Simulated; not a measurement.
Al₂O₃

```
Al O
1.0
     3.17410    0.00000    0.00000
    -1.58705    2.74885    0.00000
     0.00000    0.00000   16.97410
Al O
6 9
Direct
  0.66667 0.33333 0.14040
  0.33333 0.66667 0.47373
  0.00000 0.00000 0.80707
  0.00000 0.00000 0.30672
  0.66667 0.33333 0.64006
  0.33333 0.66667 0.97339
  0.66667 0.33333 0.30512
  0.33333 0.66667 0.63845
  0.00000 0.00000 0.97179
  0.33333 0.66667 0.08456
  0.00000 0.00000 0.41789
  0.66667 0.33333 0.75122
  0.00000 0.00000 0.19354
  0.66667 0.33333 0.52687
  0.33333 0.66667 0.86020
```

Space group R3m; a structure from a database of computed crystals, not necessarily the ambient phase; not relaxed (largest force 0.5 eV/Å); computed pressure about −16 GPa in this cell; PAW files of the earlier set (soft_1).

Method: DFT PBEsol, scalar-relativistic, plane waves, PAW.

The density is the valence pseudo-density of a PAW calculation; it isn't the true density close to the nuclei.

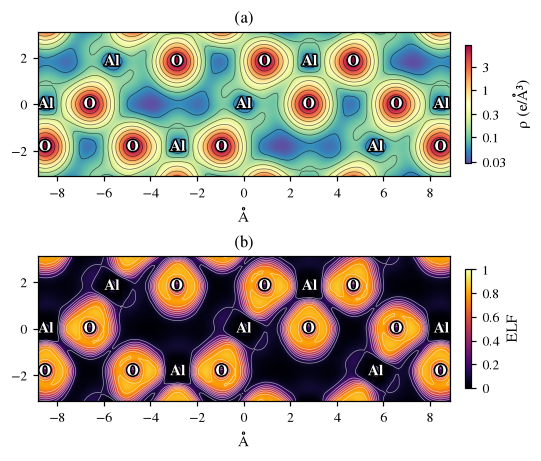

Figure 1. (a) valence pseudo-density; (b) ELF on the (110) plane of the conventional cell.

What do the fields say about this system?

- The section cuts through Al and O sites.
- Al–O (1.83 Å): ρ is about 0.67 e/Å³ halfway; the ELF peaks at about 0.85 in the valence shell of O, 0.7 Å from its nucleus, and is about 0.80 at the midpoint.
- Al–O (1.89 Å): ρ is about 0.62 e/Å³ halfway; the ELF peaks at about 0.85 in the valence shell of O, 0.7 Å from its nucleus, and is about 0.85 at the midpoint.
- Al–O (2.06 Å): ρ is about 0.44 e/Å³ halfway; the ELF peaks at about 0.85 in the valence shell of O, 0.7 Å from its nucleus, and is about 0.75 at the midpoint.
- Between the atoms the lowest density in this plane is 0.03 e/Å³.
- The ELF also peaks beside O, away from the bonds: lone-pair regions.

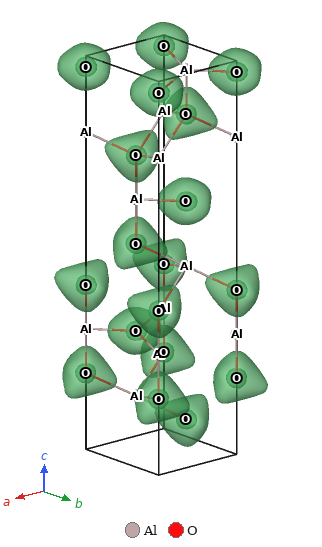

Figure 2. Isosurface of the electron localisation function at 0.7 (green), seen at an oblique angle. Core shells and regions of very low density are left out. Sticks mark near contacts.

Where are the electrons localised?

The ELF exceeds this value in nine regions on O in which the atom's valence shell and bonds are merged, counted in one cell of 15 atoms. Regions shared between cells count once.

Metal or insulator at this level of theory?

It is gapped, with a Kohn–Sham gap of 3.1 eV on the k-point mesh, an upper bound to the gap of this method.

Run time: the PBEsol single point behind this (5 atoms in its input) took 6 s (wall time) on one thread of Intel Xeon 6975P-C (Granite Rapids), with a peak memory of 0.44 GiB. The command was `dft run input.yaml --threads 1 --pin off --max-ram 2048MiB --backend cpu --events-out ev --progress --plain --runs-dir out`. The host was shared, so the time is rough. The program was a development build.
